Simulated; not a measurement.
# Ionising germanium step by step, Ge to Ge¹⁵⁺

How much does each further electron of germanium cost? Each ion is computed in its NIST ground configuration. Each value is a difference of total energies (Δ-SCF).

The numbers are computed with a radial shooting solver on a logarithmic mesh, Libxc functionals (scalar-relativistic Kohn-Sham, SCAN, spin-polarised, spherical densities, finite nucleus; open shells are filled with parallel spins first), except any that are marked as measured or tabulated.

**What was measured.**

From NIST Atomic Spectra Database: ionisation energy of Ge⁴⁺ 90.5 ± 0.019 eV.

How close the calculation comes is told below.

## (1) The system

| Item | Value |
| --- | --- |
| element | germanium (Z = 32) |
| charges | 0 to 15 |
| first configuration | [Ar] 3d10 4s2 4p2 |
| last configuration | [Ne] 3s2 3p5 |

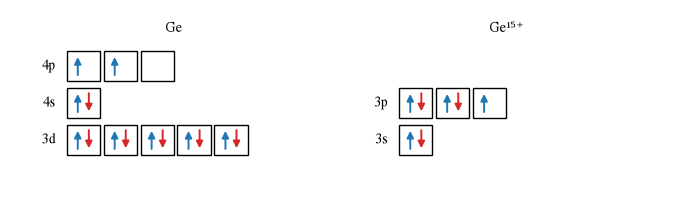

The shells outside the core, filled by Hund's rule for the drawing.

In the logs a row gives level, spin channel, occupation and eigenvalue; Etot, Ekin, Encl (electron-nucleus), Eh (Hartree) and Exc are energies, all in hartree; err is the last residual, it the number of iterations.

## (2) Ge, [Ar] 3d10 4s2 4p2

Settings of this run:

```text
Z 32
configuration [Ar] 3d10 4s2 4p2
relativity scalar-relativistic
functional scan,scan
spin polarised
nucleus finite rms 4.0742 fm
c 137.035999084
```

Log:

```text
1s      1   1.0000        -403.95916358
2s      1   1.0000         -50.87677868
2p      1   3.0000         -44.38036510
3s      1   1.0000          -6.36390901
3p      1   3.0000          -4.35059184
3d      1   5.0000          -1.08270546
4s      1   1.0000          -0.46879960
4p      1   2.0000          -0.16679278
1s      2   1.0000        -403.95616659
2s      2   1.0000         -50.87656548
2p      2   3.0000         -44.37827053
4p      2   0.0000          -0.59651980
Etot None
Ekin -1.7592120042775896e+36
Encl -1.188054641890997e+36
Eh 6.072758155569574e+69
Exc None
err None
it 24
```

An occupied level is unbound or could not be solved, so this is no valid solution, whatever the residual; it is left out below.

## (3) Ge⁺, [Ar] 3d10 4s2 4p1

Settings of this run:

```text
Z 32
configuration [Ar] 3d10 4s2 4p1 5s0 4d0
relativity scalar-relativistic
functional scan,scan
spin polarised
nucleus finite rms 4.0742 fm
c 137.035999084
```

Log:

```text
1s      1   1.0000        -404.29659782
2s      1   1.0000         -51.22178942
2p      1   3.0000         -44.72017098
3s      1   1.0000          -6.72003198
3p      1   3.0000          -4.70567201
3d      1   5.0000          -1.43567874
4s      1   1.0000          -0.76688389
4p      1   1.0000          -0.43425917
5s      1   0.0000          -0.45191078
4d      1   0.0000          -0.51472544
1s      2   1.0000        -404.29483399
2s      2   1.0000         -51.22177114
2p      2   3.0000         -44.71905672
3s      2   1.0000          -6.71893131
3p      2   3.0000          -4.70405175
3d      2   5.0000          -1.43146589
4s      2   1.0000          -0.72275219
4p      2   0.0000          -1.18996515
5s      2   0.0000          -0.45191078
4d      2   0.0000          -0.51472544
Etot -2099.0906113844258
Ekin 2137.1766733974073
Encl -5048.881472927351
Eh 892.4185360527732
Exc -79.8043479072553
err 0.0017702407911991446
it 170
```

Not converged, so its numbers are not used.

## (4) Ge²⁺, [Ar] 3d10 4s2

Settings of this run:

```text
Z 32
configuration [Ar] 3d10 4s2
relativity scalar-relativistic
functional scan,scan
spin polarised
nucleus finite rms 4.0742 fm
c 137.035999084
```

Log:

```text
1s      1   1.0000        -404.70735319
2s      1   1.0000         -51.62730733
2p      1   3.0000         -45.12571662
3s      1   1.0000          -7.12373257
3p      1   3.0000          -5.10902183
3d      1   5.0000          -1.83577052
4s      1   1.0000          -1.09089103
1s      2   1.0000        -404.70735338
2s      2   1.0000         -51.62730730
2p      2   3.0000         -45.12571667
3s      2   1.0000          -7.12373276
3p      2   3.0000          -5.10902208
3d      2   5.0000          -1.83577110
4s      2   1.0000          -1.09089742
Etot -2098.512975260903
Ekin 2136.6225473993645
Encl -5035.762414560631
Eh 880.1586647899346
Exc -79.53177288957073
err 0.016891819311851623
it 124
```

The run did not meet its threshold, so it is not used.

## (5) Ge³⁺, [Ar] 3d10 4s1

Input: that of step 4 with these lines changed.

```diff
@@ -1,3 +1,3 @@
 Z 32
-configuration [Ar] 3d10 4s2
+configuration [Ar] 3d10 4s1
 relativity scalar-relativistic
```

Log:

```text
1s      1   1.0000        -405.23332705
2s      1   1.0000         -52.13860456
2p      1   3.0000         -45.63852332
3s      1   1.0000          -7.63746769
3p      1   3.0000          -5.62294542
3d      1   5.0000          -2.34758754
4s      1   1.0000          -1.53375238
1s      2   1.0000        -405.22943881
2s      2   1.0000         -52.13897371
2p      2   3.0000         -45.63731317
3s      2   1.0000          -7.63548609
3p      2   3.0000          -5.61956336
3d      2   5.0000          -2.33608393
4s      2   0.0000          -3.14086596
Etot -2097.2574463766227
Ekin 2135.373171025743
Encl -5018.538517306362
Eh 865.1286653238421
Exc -79.22076541984559
err 0.06900245520138117
it 114
```

The cycle did not converge; nothing is taken from this run.

## (6) Ge⁴⁺, [Ar] 3d10

Input: that of step 5 with these lines changed.

```diff
@@ -1,3 +1,3 @@
 Z 32
-configuration [Ar] 3d10 4s1
+configuration [Ar] 3d10 4s0 4p0
 relativity scalar-relativistic
```

Log:

```text
1s      1   1.0000        -405.80275257
2s      1   1.0000         -52.69382555
2p      1   3.0000         -46.19393694
3s      1   1.0000          -8.19136484
3p      1   3.0000          -6.17526340
3d      1   5.0000          -2.88801694
4s      1   0.0000          -1.87380021
4p      1   0.0000          -1.45065172
1s      2   1.0000        -405.80275257
2s      2   1.0000         -52.69382555
2p      2   3.0000         -46.19393694
3s      2   1.0000          -8.19136484
3p      2   3.0000          -6.17526340
3d      2   5.0000          -2.88801694
4s      2   0.0000          -1.87380021
4p      2   0.0000          -1.45065172
Etot -2095.548051194759
Ekin 2133.6566431114657
Encl -4999.670322342902
Eh 849.3437467088844
Exc -78.87811867220685
err 9.273177423672301e-07
it 14
```

3d is the highest filled level (-78.587 eV).

## (7) Ge⁵⁺, [Ar] 3d9

Input: that of step 6 with these lines changed.

```diff
@@ -1,3 +1,3 @@
 Z 32
-configuration [Ar] 3d10 4s0 4p0
+configuration [Ar] 3d9
 relativity scalar-relativistic
```

Log:

```text
1s      1   1.0000        -406.88226964
2s      1   1.0000         -53.82082505
2p      1   3.0000         -47.31454784
3s      1   1.0000          -9.22813063
3p      1   3.0000          -7.20121357
3d      1   5.0000          -3.88887101
1s      2   1.0000        -406.88191603
2s      2   1.0000         -53.77831925
2p      2   3.0000         -47.28293681
3s      2   1.0000          -9.16081585
3p      2   3.0000          -7.13378873
3d      2   4.0000          -3.81974668
Etot -2092.2008178540214
Ekin 2130.3763094771784
Encl -4965.509402385513
Eh 820.7938710387444
Exc -77.86159598443126
err 1.080038574471921e-06
it 14
```

Removing an electron from Ge⁴⁺ costs 91.083 eV. Highest occupied level: 3d down at -103.94 eV.

## (8) Ge⁶⁺, [Ar] 3d8

Input: that of step 7 with these lines changed.

```diff
@@ -1,3 +1,3 @@
 Z 32
-configuration [Ar] 3d9
+configuration [Ar] 3d8
 relativity scalar-relativistic
```

Log:

```text
1s      1   1.0000        -408.06619098
2s      1   1.0000         -55.05678957
2p      1   3.0000         -48.54429192
3s      1   1.0000         -10.33974963
3p      1   3.0000          -8.30181610
3d      1   5.0000          -4.97293482
1s      2   1.0000        -408.06543497
2s      2   1.0000         -54.96536351
2p      2   3.0000         -48.47621217
3s      2   1.0000         -10.19778681
3p      2   3.0000          -8.15907824
3d      2   3.0000          -4.82316347
Etot -2087.885627392258
Ekin 2126.1353974121926
Encl -4928.088627183827
Eh 790.8492358272213
Exc -76.78163344784446
err 1.929696267960886e-06
it 13
```

E(Ge⁶⁺) − E(Ge⁵⁺) = 117.42 eV. The top filled level is 3d down, -131.24 eV.

## (9) Ge⁷⁺, [Ar] 3d7

Input: that of step 8 with these lines changed.

```diff
@@ -1,3 +1,3 @@
 Z 32
-configuration [Ar] 3d8
+configuration [Ar] 3d7
 relativity scalar-relativistic
```

Log:

```text
1s      1   1.0000        -409.34897205
2s      1   1.0000         -56.39518029
2p      1   3.0000         -49.87659259
3s      1   1.0000         -11.51860692
3p      1   3.0000          -9.47010160
3d      1   5.0000          -6.13422198
1s      2   1.0000        -409.34775464
2s      2   1.0000         -56.24729202
2p      2   3.0000         -49.76662549
3s      2   1.0000         -11.29292570
3p      2   3.0000          -9.24235663
3d      2   2.0000          -5.89030130
Etot -2082.5342897555024
Ekin 2120.8675880502365
Encl -4887.580998191628
Eh 759.8410044664342
Exc -75.66188408054487
err 2.769546835419808e-06
it 13
```

E(Ge⁷⁺) − E(Ge⁶⁺) = 145.62 eV. The top filled level is 3d down, -160.28 eV.

## (10) Ge⁸⁺, [Ar] 3d6

Input: that of step 9 with these lines changed.

```diff
@@ -1,3 +1,3 @@
 Z 32
-configuration [Ar] 3d7
+configuration [Ar] 3d6 4s0 4p0
 relativity scalar-relativistic
```

Log:

```text
1s      1   1.0000        -410.72656927
2s      1   1.0000         -57.83100014
2p      1   3.0000         -51.30678478
3s      1   1.0000         -12.75912029
3p      1   3.0000         -10.70101694
3d      1   5.0000          -7.36833350
4s      1   0.0000          -4.47945424
4p      1   0.0000          -3.87630285
1s      2   1.0000        -410.72483127
2s      2   1.0000         -57.61777002
2p      2   3.0000         -51.14855510
3s      2   1.0000         -12.43749895
3p      2   3.0000         -10.37575242
3d      2   1.0000          -7.01409932
4s      2   0.0000          -4.35749525
4p      2   0.0000          -3.76861141
Etot -2076.0875496001013
Ekin 2114.51018145587
Encl -4844.111302972478
Eh 728.0399661034727
Exc -74.5263941869655
err 5.224612596135721e-07
it 14
```

Ionisation energy of Ge⁷⁺: 175.42 eV. The top filled level is 3d down, -190.86 eV.

## (11) Ge⁹⁺, [Ar] 3d5

Input: that of step 10 with these lines changed.

```diff
@@ -1,3 +1,3 @@
 Z 32
-configuration [Ar] 3d6 4s0 4p0
+configuration [Ar] 3d5
 relativity scalar-relativistic
```

Log:

```text
1s      1   1.0000        -412.19588918
2s      1   1.0000         -59.36038597
2p      1   3.0000         -52.83114626
3s      1   1.0000         -14.05715587
3p      1   3.0000         -11.99085000
3d      1   5.0000          -8.67199430
1s      2   1.0000        -412.19358904
2s      2   1.0000         -59.07127576
2p      2   3.0000         -52.61712273
3s      2   1.0000         -13.62162805
3p      2   3.0000         -11.55140752
3d      2   0.0000          -8.18851961
Etot -2068.4918202262434
Ekin 2107.009865241795
Encl -4797.776054985989
Eh 695.6750332737101
Exc -73.40066375576018
err 1.3892701399546305e-06
it 14
```

Ionisation energy of Ge⁸⁺: 206.69 eV. The top filled level is 3d up, -235.98 eV.

## (12) Ge¹⁰⁺, [Ar] 3d4

Input: that of step 11 with these lines changed.

```diff
@@ -1,3 +1,3 @@
 Z 32
-configuration [Ar] 3d5
+configuration [Ar] 3d4
 relativity scalar-relativistic
```

Log:

```text
1s      1   1.0000        -413.78804792
2s      1   1.0000         -60.96265966
2p      1   3.0000         -54.44182383
3s      1   1.0000         -15.35008001
3p      1   3.0000         -13.27697168
3d      1   4.0000          -9.97678179
1s      2   1.0000        -413.78607239
2s      2   1.0000         -60.71010211
2p      2   3.0000         -54.25545453
3s      2   1.0000         -14.98205576
3p      2   3.0000         -12.90421492
3d      2   0.0000          -9.55992752
Etot -2059.1727944028885
Ekin 2097.7666394610337
Encl -4747.59330042429
Eh 662.4019203894825
Exc -71.74805382911515
err 1.2756492805259447e-06
it 14
```

Removing an electron from Ge⁹⁺ costs 253.58 eV. 3d up is the highest filled level (-271.48 eV).

## (13) Ge¹¹⁺, [Ar] 3d3

Input: that of step 12 with these lines changed.

```diff
@@ -1,3 +1,3 @@
 Z 32
-configuration [Ar] 3d4
+configuration [Ar] 3d3
 relativity scalar-relativistic
```

Log:

```text
1s      1   1.0000        -415.46998888
2s      1   1.0000         -62.64532777
2p      1   3.0000         -56.13655483
3s      1   1.0000         -16.68716843
3p      1   3.0000         -14.60862974
3d      1   3.0000         -11.33486271
1s      2   1.0000        -415.46839148
2s      2   1.0000         -62.43851570
2p      2   3.0000         -55.98463451
3s      2   1.0000         -16.39420835
3p      2   3.0000         -14.31106667
3d      2   0.0000         -10.99726606
Etot -2048.5229212447666
Ekin 2087.1938065091736
Encl -4694.602980408736
Eh 628.9575887470643
Exc -70.07133609226877
err 1.3247848369877936e-06
it 14
```

Ionisation energy of Ge¹⁰⁺: 289.80 eV. 3d up is the highest filled level (-308.44 eV).

## (14) Ge¹²⁺, [Ar] 3d2

Input: that of step 13 with these lines changed.

```diff
@@ -1,3 +1,3 @@
 Z 32
-configuration [Ar] 3d3
+configuration [Ar] 3d2
 relativity scalar-relativistic
```

Log:

```text
1s      1   1.0000        -417.23992846
2s      1   1.0000         -64.40464137
2p      1   3.0000         -57.91214741
3s      1   1.0000         -18.06478918
3p      1   3.0000         -15.98233328
3d      1   2.0000         -12.74235140
1s      2   1.0000        -417.23879239
2s      2   1.0000         -64.25404167
2p      2   3.0000         -57.80147760
3s      2   1.0000         -17.85586800
3p      2   3.0000         -15.77002592
3d      2   0.0000         -12.49892229
Etot -2036.4883259447317
Ekin 2075.247051919692
Encl -4638.859168457657
Eh 595.5135842711998
Exc -68.38979367796644
err 1.4677421385590145e-06
it 14
```

E(Ge¹²⁺) − E(Ge¹¹⁺) = 327.48 eV. Highest occupied level: 3d up at -346.74 eV.

## (15) Ge¹³⁺, [Ar] 3d1

Input: that of step 14 with these lines changed.

```diff
@@ -1,3 +1,3 @@
 Z 32
-configuration [Ar] 3d2
+configuration [Ar] 3d1
 relativity scalar-relativistic
```

Log:

```text
1s      1   1.0000        -419.09654738
2s      1   1.0000         -66.23683511
2p      1   3.0000         -59.76533636
3s      1   1.0000         -19.47818807
3p      1   3.0000         -17.39382517
3d      1   1.0000         -14.19499154
1s      2   1.0000        -419.09593570
2s      2   1.0000         -66.15444558
2p      2   3.0000         -59.70511874
3s      2   1.0000         -19.36516661
3p      2   3.0000         -17.27944309
3d      2   0.0000         -14.06327182
Etot -2023.0249815927687
Ekin 2061.8698507962663
Encl -4580.400780210428
Eh 562.2307659388617
Exc -66.72481811746866
err 2.0687874586374364e-06
it 14
```

Removing an electron from Ge¹²⁺ costs 366.36 eV. 3d up is the highest filled level (-386.27 eV).

## (16) Ge¹⁴⁺, [Ar]

Input: that of step 15 with these lines changed.

```diff
@@ -1,3 +1,3 @@
 Z 32
-configuration [Ar] 3d1
+configuration [Ar]
 relativity scalar-relativistic
```

Log:

```text
1s      1   1.0000        -421.03822227
2s      1   1.0000         -68.13750282
2p      1   3.0000         -61.69258309
3s      1   1.0000         -20.92050264
3p      1   3.0000         -18.83787103
1s      2   1.0000        -421.03822227
2s      2   1.0000         -68.13750282
2p      2   3.0000         -61.69258309
3s      2   1.0000         -20.92050264
3p      2   3.0000         -18.83787103
Etot -2008.0874151165708
Ekin 2047.0260587501994
Encl -4519.2773213022265
Eh 529.2646721014617
Exc -65.10082466600545
err 5.859437399067206e-07
it 15
```

E(Ge¹⁴⁺) − E(Ge¹³⁺) = 406.47 eV. The top filled level is 3p, -512.60 eV.

## (17) Ge¹⁵⁺, [Ne] 3s2 3p5

Input: that of step 16 with these lines changed.

```diff
@@ -1,3 +1,3 @@
 Z 32
-configuration [Ar]
+configuration [Ne] 3s2 3p5
 relativity scalar-relativistic
```

Log:

```text
1s      1   1.0000        -423.19905464
2s      1   1.0000         -70.06601226
2p      1   3.0000         -63.66276211
3s      1   1.0000         -22.47422553
3p      1   3.0000         -20.39800263
1s      2   1.0000        -423.15298783
2s      2   1.0000         -70.04207773
2p      2   3.0000         -63.61696581
3s      2   1.0000         -22.32107773
3p      2   2.0000         -20.24304756
Etot -1988.5525570048185
Ekin 2027.4283572317813
Encl -4450.3143331283345
Eh 497.66310257400335
Exc -63.32968368226864
err 2.1781596647332425e-06
it 15
```

Ionisation energy of Ge¹⁴⁺: 531.57 eV. The top filled level is 3p down, -550.84 eV.

## (18) What came out

```tsv
species	configuration	Δ-SCF (eV)	−ε(HOMO) (eV)	NIST (eV)	error (%)
Ge⁴⁺	[Ar] 3d10	91.083	78.587	90.50 (exp.)	+0.6
Ge⁵⁺	[Ar] 3d9	117.42	103.94	115.9 (semi-emp.)	+1.3
Ge⁶⁺	[Ar] 3d8	145.62	131.24	145 (theory)	+0.5
Ge⁷⁺	[Ar] 3d7	175.42	160.28	176 (theory)	-0.6
Ge⁸⁺	[Ar] 3d6	206.69	190.86	213 (theory)	-2.7
Ge⁹⁺	[Ar] 3d5	253.58	235.98	252 (theory)	+0.6
Ge¹⁰⁺	[Ar] 3d4	289.80	271.48	286 (theory)	+1.3
Ge¹¹⁺	[Ar] 3d3	327.48	308.44	326 (theory)	+0.5
Ge¹²⁺	[Ar] 3d2	366.36	346.74	367 (theory)	-0.2
Ge¹³⁺	[Ar] 3d1	406.47	386.27	407 (theory)	-0.1
Ge¹⁴⁺	[Ar]	531.57	512.60	528 (semi-emp.)	+0.7
```

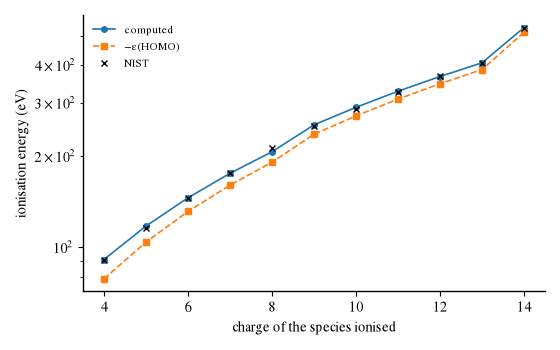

Ionisation energy against charge, on a logarithmic scale.

**Reading.** Reference values: NIST Atomic Spectra Database (exp. measured, semi-emp. semi-empirical, theory a theoretical value adopted there). Per unit of the charge left behind, the cost jumps most at Ge¹⁴⁺ ([Ar]): from 406.47 to 531.57 eV. There the highest level belongs to another shell. The Δ-SCF values miss the measured or semi-empirical entries by +0.9 % in the signed mean; the largest miss is +1.3 % (Ge⁵⁺). Minus the highest eigenvalue gives 86 to 96 % of the Δ-SCF value along the ladder. Open shells are spherical and high-spin; term and fine-structure splittings are not resolved.

Run times: 16 timed runs behind this (4 unconverged or failed) lasted 0.13 to 2.9 s of wall time each (median 0.14 s), on one thread (processor not recorded).
